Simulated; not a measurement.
# Bands of BAs along high-symmetry lines, by element

BAs (space group F4̄3m, No. 216); a = 4.777 Å. Computed with PBE and spin–orbit coupling (a plane-wave cutoff of 420 eV and 14 × 14 × 14 k-points). The size of the dots shows how much of each state lies on each element, as shares of the weight projected on atoms.

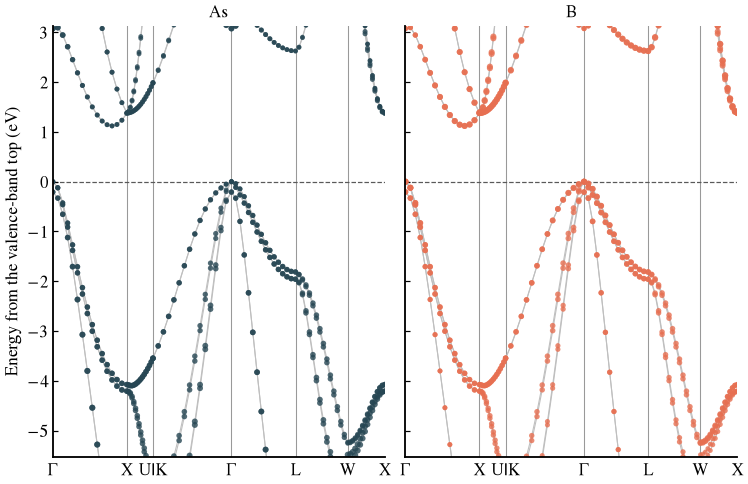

At the valence-band top, at Γ, 60 % of the weight lies on B and 40 % on As. At the conduction-band bottom, between X and Γ (about 20 % of the way from X), 62 % of the weight lies on B and 38 % on As. On the lines shown, the highest filled state is at Γ, the lowest empty one between X and Γ (about 20 % of the way from X). The gap between them is 1.12 eV and indirect; the smallest vertical gap is 3.08 eV, at Γ. PBE as a rule gives too small a gap, so the measured one is probably larger.

Cost of the run (SCF, bands and DOS, PBE, spin-orbit, BAs, 2 atoms, k-mesh 14×14×14, cutoff 420 eV, dense mesh 24×24×24): 16 s of wall time on 4 threads of Intel Xeon at 2.60GHz (Ice Lake), shared host.
